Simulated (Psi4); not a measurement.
**C3HN (cyanoacetylene): CAM-B3LYP/def2-SVPD**

What is the vertical singlet–triplet gap of C3HN (cyanoacetylene) at CAM-B3LYP/def2-SVPD? 

The calculation is run with Psi4 1.11.

4 further runs of the same task are left out: 4 set aside as unsound or not needed.

**What was measured.**

From NIST CCCBDB, for the gas: dipole moment 3.72 D.

How close the calculation comes is told below.

### 1 Starting point

C3HN: 5 atoms, total charge 0, spin state singlet. SMILES: `C#CC#N`. The shape is that of a PBE0-D4/def2-TZVP optimisation.

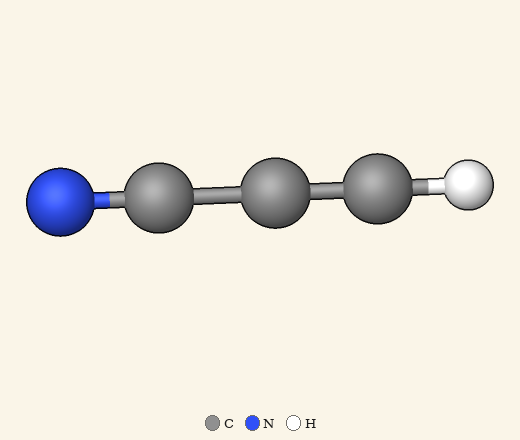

Viewed from a chosen angle; carbon grey, nitrogen blue, hydrogen white.

### 2 Energy and gradient at CAM-B3LYP/def2-SVPD

c3hn.xyz

```xyz
5
C3HN
C     -0.137800     1.253000     0.148800
C     -0.000300     0.068900     0.002100
C      0.157500    -1.280600    -0.165000
N      0.291100    -2.418400    -0.305600
H     -0.260600     2.303500     0.278300
```

calc.py

```python
import psi4

psi4.set_memory('1600 MB')
psi4.set_num_threads(1)
psi4.set_output_file('run.log', False)

with open('c3hn.xyz') as f:
    atoms = ''.join(f.readlines()[2:])
molecule = psi4.geometry('0 1\n' + atoms + 'symmetry c1\nno_reorient\nno_com')

options = {'basis': 'def2-SVPD', 'puream': True, 'e_convergence': 1e-09, 'd_convergence': 1e-08, 'scf_type': 'pk', 'dft_radial_points': 99, 'dft_spherical_points': 590}
psi4.set_options(options)

E, wfn = psi4.gradient('cam-b3lyp', return_wfn=True)
psi4.oeprop(wfn, 'LOWDIN_CHARGES', 'WIBERG_LOWDIN_INDICES', 'DIPOLE', title='CAM-B3LYP')
print('gradient / Eh bohr^-1')
print(E.np.round(6))
print(f'energy = {wfn.energy():.10f} Eh')
```

The run is started by

```sh
$ python calc.py
```

run.log, cut to the lines that bear on the results:

```text
[...]
  Running in c1 symmetry.
[...]
  Nuclear repulsion =   77.250015080974151
[...]
  Multiplicity = 1
[...]
  Nalpha       = 13
  Nbeta        = 13
[...]
    Number of basis functions: 88
[...]
   @RKS iter   1:  -169.23905718018059   -7.75211e-01   5.57462e-03 DIIS/ADIIS
[...]
   @RKS iter  11:  -169.36011265311785   -4.54747e-13   1.17711e-09 DIIS
[...]
    Orbital Energies [Eh]
    ---------------------
    Doubly Occupied:
       1A    -14.437192     2A    -10.340205     3A    -10.329842
       4A    -10.326551     5A     -1.012755     6A     -0.893492
       7A     -0.760970     8A     -0.636015     9A     -0.483576
      10A     -0.483576    11A     -0.463063    12A     -0.381657
      13A     -0.381657
[...]
  @RKS Final Energy:  -169.36011265311785
   => Energetics <=
    Nuclear Repulsion Energy =             77.2500150809741513
    One-Electron Energy =                -379.7176353595831415
    Two-Electron Energy =                 150.1071456904112722
    DFT Exchange-Correlation Energy =     -16.9996380649201342
    Empirical Dispersion Energy =           0.0000000000000000
    VV10 Nonlocal Energy =                  0.0000000000000000
    Total Energy =                       -169.3601126531178522
[...]
  -Total Gradient:
     Atom            X                  Y                   Z
    ------   -----------------  -----------------  -----------------
       1        0.000484485068    -0.003641545537    -0.000418302395
       2        0.000279488485    -0.002784391768    -0.000348590441
       3       -0.001188227545     0.010047118691     0.001221123511
       4       -0.000319750330     0.002911523336     0.000371682281
       5        0.000743965061    -0.006532431396    -0.000825880960
[...]
 Multipole Moments:
 ------------------------------------------------------------------------------------
     Multipole            Electronic (a.u.)      Nuclear  (a.u.)        Total (a.u.)
 ------------------------------------------------------------------------------------
 L = 1.  Multiply by 2.5417464519 to convert [e a0] to [Debye]
 Dipole X            :         -3.7565988            3.5781964           -0.1784024
 Dipole Y            :         28.6937795          -27.1695374            1.5242421
 Dipole Z            :          3.8648230           -3.6764622            0.1883608
 Magnitude           :                                                    1.5461634
[...]
```

The script printed:

```text
gradient / Eh bohr^-1
[[ 0.000484 -0.003642 -0.000418]
 [ 0.000279 -0.002784 -0.000349]
 [-0.001188  0.010047  0.001221]
 [-0.00032   0.002912  0.000372]
 [ 0.000744 -0.006532 -0.000826]]
energy = -169.3601126531 Eh
```

Run time: 26 s. Hardware: 1 thread of AMD EPYC 7R43 (Zen 3), shared host; peak memory 1 GiB.

### 3 The triplet: the energy at UCAM-B3LYP/def2-SVPD

calc.dat

```
memory 1600 mb

molecule {
  0 3
  C     -0.137800     1.253000     0.148800
  C     -0.000300     0.068900     0.002100
  C      0.157500    -1.280600    -0.165000
  N      0.291100    -2.418400    -0.305600
  H     -0.260600     2.303500     0.278300
  units angstrom
  symmetry c1
  no_reorient
  no_com
}

set {
  reference            uks
  puream               true
  e_convergence        1e-09
  d_convergence        1e-08
  scf_type             pk
  dft_radial_points    99
  dft_spherical_points 590
  maxiter              100
}

energy('cam-b3lyp/def2-SVPD')
```

The run is started by

```sh
$ psi4 -n 1 calc.dat calc.out
```

calc.out, cut to the lines that bear on the results:

```text
[...]
  Running in c1 symmetry.
[...]
  Nuclear repulsion =   77.250015080974151
[...]
  Multiplicity = 3
[...]
  Nalpha       = 14
  Nbeta        = 12
[...]
    Number of basis functions: 88
[...]
   @UKS iter   1:  -169.07907925541397   -6.15233e-01   5.00295e-03 DIIS/ADIIS
[...]
   @UKS iter  19:  -169.19027652103634   -2.35900e-11   9.40449e-09 DIIS
[...]
   @S^2 Observed:                2.013600168E+00
[...]
    Orbital Energies [Eh]
    ---------------------
    Alpha Occupied:
       1A    -14.436245     2A    -10.351311     3A    -10.338093
       4A    -10.332503     5A     -1.027601     6A     -0.931441
       7A     -0.768643     8A     -0.647020     9A     -0.523020
      10A     -0.489894    11A     -0.470524    12A     -0.444661
      13A     -0.399775    14A     -0.212135
    Alpha Virtual:
      15A     -0.023949    16A      0.043235    17A      0.069722
      18A      0.120735    19A      0.129913    20A      0.158073
      21A      0.193651    22A      0.223709    23A      0.226557
      24A      0.226707    25A      0.242593    26A      0.264155
[...]
  @UKS Final Energy:  -169.19027652103634
   => Energetics <=
    Nuclear Repulsion Energy =             77.2500150809741513
    One-Electron Energy =                -379.4119737781704771
    Two-Electron Energy =                 149.9941690422353417
    DFT Exchange-Correlation Energy =     -17.0224868660753437
    Empirical Dispersion Energy =           0.0000000000000000
    VV10 Nonlocal Energy =                  0.0000000000000000
    Total Energy =                       -169.1902765210363384
[...]
 Multipole Moments:
 ------------------------------------------------------------------------------------
     Multipole            Electronic (a.u.)      Nuclear  (a.u.)        Total (a.u.)
 ------------------------------------------------------------------------------------
 L = 1.  Multiply by 2.5417464519 to convert [e a0] to [Debye]
 Dipole X            :         -3.7604785            3.5781964           -0.1822821
 Dipole Y            :         28.7265321          -27.1695374            1.5569947
 Dipole Z            :          3.8688598           -3.6764622            0.1923976
 Magnitude           :                                                    1.5793911
[...]
```

Wall time 43 s (1 thread of AMD EPYC 7R43 (Zen 3), shared host); peak memory 1 GiB.

### 4 What came out

At CAM-B3LYP/def2-SVPD:

| quantity | value |
| --- | --- |
| singlet: total energy | -169.36011 Eh |
| singlet: dipole moment | 3.93 D |
| singlet: HOMO energy | -10.39 eV |
| singlet: LUMO energy | -0.48 eV |
| singlet: HOMO–LUMO gap | 9.90 eV |
| singlet: largest force on an atom | 0.524 eV/Å |
| triplet: total energy | -169.19028 Eh |
| triplet: dipole moment | 4.01 D |
| triplet: HOMO energy (highest over α and β) | -5.77 eV |
| triplet: LUMO energy (lowest over α and β) | -5.04 eV |
| triplet: ⟨S²⟩ | 2.014 |
| vertical energy of the triplet above the singlet | 4.621 eV |

At this shape the triplet lies 4.62 eV (107 kcal/mol) above the singlet. The largest force (singlet) is 0.52 eV/Å: the shape isn't a stationary point for this species at this level. At CAM-B3LYP/def2-SVPD: Experiment gives 3.72 D for the dipole moment (NIST CCCBDB), so the computed value is 0.21 D (6 %) too high.
